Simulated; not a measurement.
**BeBr+ (triplet): correlated methods under varied settings at distance Br1–Be2 = 3.625 Å**

What do other methods and options give for BeBr+ (triplet) at this geometry, and how long do they take?

Program: an electronic-structure code, Gaussian basis. Level of theory: the settings change from run to run. These are calculated values, not measurements.

39 further runs of the same task are left out: 22 for a known fault of the program, 13 that didn't finish, 4 set aside as unsound or not needed.

## (1) The geometry

The geometry derives from a PBE0/def2-TZVP stationary point (not a proven minimum). One bond is set to the value named and the two fragments are kept rigid. No spin-orbit coupling is included. The filled d shell of Br may be among the frozen orbitals whatever the setting's name suggests; the logs give the count.

2 atoms, charge 1, spin multiplicity 3.

Atoms are counted from 1 here; the program's logs count them from 0.

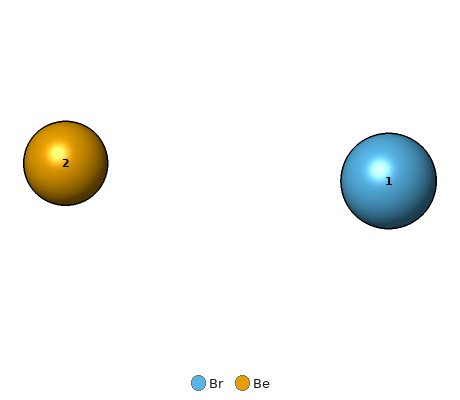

The structure; bromine blue, beryllium amber; atoms are numbered from 1 in the order of the file.

As a file:

```xyz
2
charge 1, multiplicity 3
Br    0.0000    0.0000    0.0000
Be    0.0000    0.0000    3.6250
```

## (2) CCSDT(Q)/B on UHF/def2-SVP

Input file in.yaml:

```yaml
crystal:
  periodic: [false, false, false]
  atoms:
    - {symbol: Br, position_ang: [0.000000, 0.000000, 0.000000]}
    - {symbol: Be, position_ang: [0.000000, 0.000000, 3.625000]}
basis:
  gaussian: {orbitals: def2-SVP, fitting: {mean_field: def2-universal-jkfit}}
total_charge: 1
magnetization: {spin_polarized: true, initial_magnetization: 2}
correlation: {method: ccsdt_q_b, electrons: outside_noble_gas}
```

Started as:

```
$ dft run in.yaml --threads 1 --pin off --events-out ev --progress --plain --max-ram 2393MiB
```

What it wrote (excerpt; [...] marks lines left out):

```text
Functional definition: HF
  name "HF"
  cite "Fock, Z. Phys. 61, 126 (1930) doi:10.1007/BF01340294"
  parent pbe
[...]
317 factors; integrals over basis functions are off by at most 5.1e-3 eV
[...]
mean field -70378.26998889 eV, -2586.3537179869 hartree, gradient 1.3e-6 eV, S^2 2.006529; 11 other end points of the search recorded, 0 dependent functions left out
determinant -70378.26998889 eV, -2586.3537179869 hartree, with singles and doubles -70381.37725388 eV, -2586.4679078693 hartree
determinant -70377.87482158 eV, -2586.3391958561 hartree, with singles and doubles -70380.96572354 eV, -2586.4527844080 hartree
determinant -70375.14739066 eV, -2586.2389646186 hartree, with singles and doubles -70378.90761712 eV, -2586.3771503921 hartree
determinant -70375.04244938 eV, -2586.2351080978 hartree, with singles and doubles -70378.82067127 eV, -2586.3739551912 hartree
determinant -70378.26998889 eV, -2586.3537179869 hartree, with singles and doubles -70381.38915575 eV, -2586.4683452548 hartree
determinant -70377.87482158 eV, -2586.3391958561 hartree, with singles and doubles -70380.97048136 eV, -2586.4529592548 hartree
determinant -70375.14739066 eV, -2586.2389646186 hartree, with singles and doubles -70378.89215888 eV, -2586.3765823123 hartree
determinant -70375.04244938 eV, -2586.2351080978 hartree, with singles and doubles -70378.82317480 eV, -2586.3740471943 hartree
determinant -70378.26998889 eV, -2586.3537179869 hartree, with singles and doubles -70381.38940751 eV, -2586.4683545067 hartree
determinant -70377.87482158 eV, -2586.3391958561 hartree, with singles and doubles -70380.97058659 eV, -2586.4529631220 hartree
15 core orbitals not correlated: weight in the atoms' cores, before any rotation towards them, 1.000 or more for the frozen orbitals, at most 0.000 for the correlated occupied ones
reference -70378.26998889 eV, -2586.3537179869 hartree; 5, 3 occupied and 21, 23 virtual orbitals, 317 factors
second order -2.69953124 eV of doubles, -0.00000000 eV of singles
cycle   1  -3.02616137 eV  change   -3.3e-1 eV  update   4.0e-2
[...]
cycle  21  -3.17256998 eV  change    1.9e-7 eV  update   7.1e-7
perturbative correction -0.00388731 eV, -0.0001428561 hartree
Total energy: -70381.44644618 eV, -2586.4704506391 hartree
```

Wall time 22 s (1 thread of AMD EPYC, shared host).

From the report: ⟨S²⟩ of the determinant 2.007 (pure triplet: 2.00); correlation -3.1765 eV; T1 0.016; largest double amplitude 0.05.

## (3) BCCD(T) on ROHF/cc-pVDZ

Input file in.yaml:

```yaml
crystal:
  periodic: [false, false, false]
  atoms:
    - {symbol: Br, position_ang: [0.000000, 0.000000, 0.000000]}
    - {symbol: Be, position_ang: [0.000000, 0.000000, 3.625000]}
basis:
  gaussian: {orbitals: cc-pVDZ}
total_charge: 1
magnetization: {spin_polarized: false, initial_magnetization: 2}
correlation: {method: bccd_t, electrons: outside_noble_gas}
accuracy: high
output: {forces: true}
```

Launched as before.

What it wrote (excerpt; [...] marks lines left out):

```text
Functional definition: HF
  name "HF"
  cite "Fock, Z. Phys. 61, 126 (1930) doi:10.1007/BF01340294"
  parent pbe
[...]
715 factors; integrals over basis functions are off by at most 4.8e-9 eV
[...]
mean field -70386.34708748 eV, -2586.6505458852 hartree, gradient 1.3e-8 eV, S^2 2.000000; 11 other end points of the search recorded, 0 dependent functions left out
[...]
determinant -70386.34708748 eV, -2586.6505458852 hartree, with singles and doubles -70389.41121936 eV, -2586.7631506548 hartree
determinant -70385.95981809 eV, -2586.6363139978 hartree, with singles and doubles -70388.99327113 eV, -2586.7477913409 hartree
determinant -70383.34059208 eV, -2586.5400592174 hartree, with singles and doubles -70387.06855654 eV, -2586.6770593841 hartree
determinant -70383.10003895 eV, -2586.5312190528 hartree, with singles and doubles -70386.99211690 eV, -2586.6742502792 hartree
[...]
determinant -70385.95981809 eV, -2586.6363139978 hartree, with singles and doubles -70388.99517237 eV, -2586.7478612099 hartree
15 core orbitals not correlated: weight in the atoms' cores, before any rotation towards them, 1.000 or more for the frozen orbitals, at most 0.000 for the correlated occupied ones
reference -70386.34708748 eV, -2586.6505458852 hartree; 5, 3 occupied and 21, 23 virtual orbitals, 715 factors
second order -2.61631448 eV of doubles, -0.06669787 eV of singles
cycle   1  -3.08065900 eV  change   -1.9e-3 eV  update   3.4e-3
[...]
cycle  23  -3.07979400 eV  change  -3.9e-11 eV  update  7.4e-10
perturbative correction -0.03518892 eV, -0.0012931689 hartree
[...]
Total energy: -70389.46207040 eV, -2586.7650193961 hartree
Atom 0 at     0.000000     0.000000     0.000000 Å, force     0.000000     0.000000     0.470645 eV/Å
Atom 1 at     0.000000     0.000000     3.625000 Å, force    -0.000000    -0.000000    -0.470645 eV/Å
Dipole moment:     0.000000     0.000000     2.763792 e Å
```

It took 20 s on 1 thread of AMD EPYC, shared host.

From the report: correlation -3.1150 eV; largest double amplitude 0.05.

## (4) CASCI(4,4)/cc-pVDZ

Edit in.yaml of step 3 so:

```diff
@@ -9,4 +9,3 @@
 magnetization: {spin_polarized: false, initial_magnetization: 2}
-correlation: {method: bccd_t, electrons: outside_noble_gas}
-accuracy: high
-output: {forces: true}
+hamiltonian: {pseudopotentials: {relativity: scalar}}
+correlation: {active_space: {window: {electrons: 4, orbitals: 4}, fixed_orbitals: true, states: [{multiplicity: 3, weights: [1, 1, 1, 1]}, {multiplicity: 5, weights: [1]}], root: 0}}
```

The command is unchanged.

What it wrote (excerpt; [...] marks lines left out):

```text
Functional definition: HF
  name "HF"
  cite "Fock, Z. Phys. 61, 126 (1930) doi:10.1007/BF01340294"
  parent pbe
[...]
736 factors; integrals over basis functions are off by at most 1.8e-7 eV
[...]
mean field -71057.35861173 eV, -2611.3097645734 hartree, gradient 2.5e-6 eV, S^2 2.000000; 9 other end points of the search recorded, 0 dependent functions left out
reference -71057.35861173 eV, -2611.3097645734 hartree; 20, 18 occupied and 21, 23 virtual orbitals, 736 factors
state -71057.35868997 eV, -2611.3097674487 hartree
state -71057.32584628 eV, -2611.3085604656 hartree
state -71052.87595909 eV, -2611.1450301276 hartree
state -71052.83405539 eV, -2611.1434901947 hartree
state -71050.98405905 eV, -2611.0755040834 hartree
Total energy: -71057.35868997 eV, -2611.3097674487 hartree
Relativity: scalar
```

It took 4.6 s on 1 thread of AMD EPYC, shared host.

From the report: 8 determinants; active occupations (of the averaged states) 1.40, 1.37, 0.66, 0.57.

## (5) BCCD on ROHF/def2-SVP

Input file in.yaml:

```yaml
crystal:
  periodic: [false, false, false]
  atoms:
    - {symbol: Br, position_ang: [0.000000, 0.000000, 0.000000]}
    - {symbol: Be, position_ang: [0.000000, 0.000000, 3.625000]}
basis:
  gaussian: {orbitals: def2-SVP}
total_charge: 1
magnetization: {spin_polarized: false, initial_magnetization: 2}
correlation: {method: bccd, electrons: valence}
```

Same command.

What it wrote (excerpt; [...] marks lines left out):

```text
Functional definition: HF
  name "HF"
  cite "Fock, Z. Phys. 61, 126 (1930) doi:10.1007/BF01340294"
  parent pbe
[...]
434 factors; integrals over basis functions are off by at most 1.7e-4 eV
[...]
mean field -70378.17096371 eV, -2586.3500788788 hartree, gradient 4.6e-6 eV, S^2 2.000000; 10 other end points of the search recorded, 0 dependent functions left out
[...]
determinant -70378.17096371 eV, -2586.3500788788 hartree, with singles and doubles -70384.15286271 eV, -2586.5699096122 hartree
determinant -70377.78050253 eV, -2586.3357296950 hartree, with singles and doubles -70383.73566847 eV, -2586.5545780066 hartree
determinant -70375.03642831 eV, -2586.2348868275 hartree, with singles and doubles -70381.63456929 eV, -2586.4773640362 hartree
determinant -70374.80588406 eV, -2586.2264144825 hartree, with singles and doubles -70381.63070318 eV, -2586.4772219590 hartree
determinant -70378.17096371 eV, -2586.3500788788 hartree, with singles and doubles -70384.15253596 eV, -2586.5698976044 hartree
determinant -70377.78050253 eV, -2586.3357296950 hartree, with singles and doubles -70383.73558193 eV, -2586.5545748263 hartree
9 core orbitals not correlated: weight in the atoms' cores, before any rotation towards them, 1.000 or more for the frozen orbitals, at most 0.000 for the correlated occupied ones
reference -70378.17096371 eV, -2586.3500788788 hartree; 11, 9 occupied and 21, 23 virtual orbitals, 434 factors
second order -5.73226122 eV of doubles, -0.07011126 eV of singles
cycle   1  -5.97957486 eV  change    2.0e-3 eV  update   2.7e-3
[...]
cycle   7  -5.97777148 eV  change    2.1e-5 eV  update   1.8e-5
Total energy: -70384.14873519 eV, -2586.5697579288 hartree
```

Run time: 12 s. Hardware: 1 thread of AMD EPYC, shared host.

From the report: correlation -5.9778 eV; largest double amplitude 0.05.

## (6) HF/STO-3G

Input file in.yaml:

```yaml
crystal:
  periodic: [false, false, false]
  atoms:
    - {symbol: Br, position_ang: [0.000000, 0.000000, 0.000000]}
    - {symbol: Be, position_ang: [0.000000, 0.000000, 3.625000]}
basis:
  gaussian: {orbitals: STO-3G}
total_charge: 1
magnetization: {spin_polarized: false, initial_magnetization: 2}
hamiltonian: {xc: hf}
accuracy: high
scf: {lower_state_search: off}
output: {forces: true, orbitals: {seedname: orbitals}}
```

Same command.

What it wrote (excerpt; [...] marks lines left out):

```text
Functional definition: HF
  name "HF"
  cite "Fock, Z. Phys. 61, 126 (1930) doi:10.1007/BF01340294"
  parent pbe
[...]
271 factors; integrals over basis functions are off by at most 1.2e-8 eV
[...]
mean field -69627.14523899 eV, -2558.7503925588 hartree, gradient 2.1e-8 eV, S^2 2.000000; 0 other end points of the search recorded, 0 dependent functions left out
[...]
reference -69627.14523899 eV, -2558.7503925588 hartree; 20, 18 occupied and 3, 5 virtual orbitals, 271 factors
Total energy: -69627.14523899 eV, -2558.7503925588 hartree
Atom 0 at     0.000000     0.000000     0.000000 Å, force    -0.000000    -0.000000     0.888140 eV/Å
Atom 1 at     0.000000     0.000000     3.625000 Å, force     0.000000     0.000000    -0.888140 eV/Å
Dipole moment:     0.000000    -0.000000     2.825478 e Å
Checks for a lower state left out: stability, starts, cluster_reference, orbital_swaps, neighbouring_geometries, increment
```

Wall time 0.55 s (1 thread of AMD EPYC, shared host).

(Part 1 of 2 ends here.)
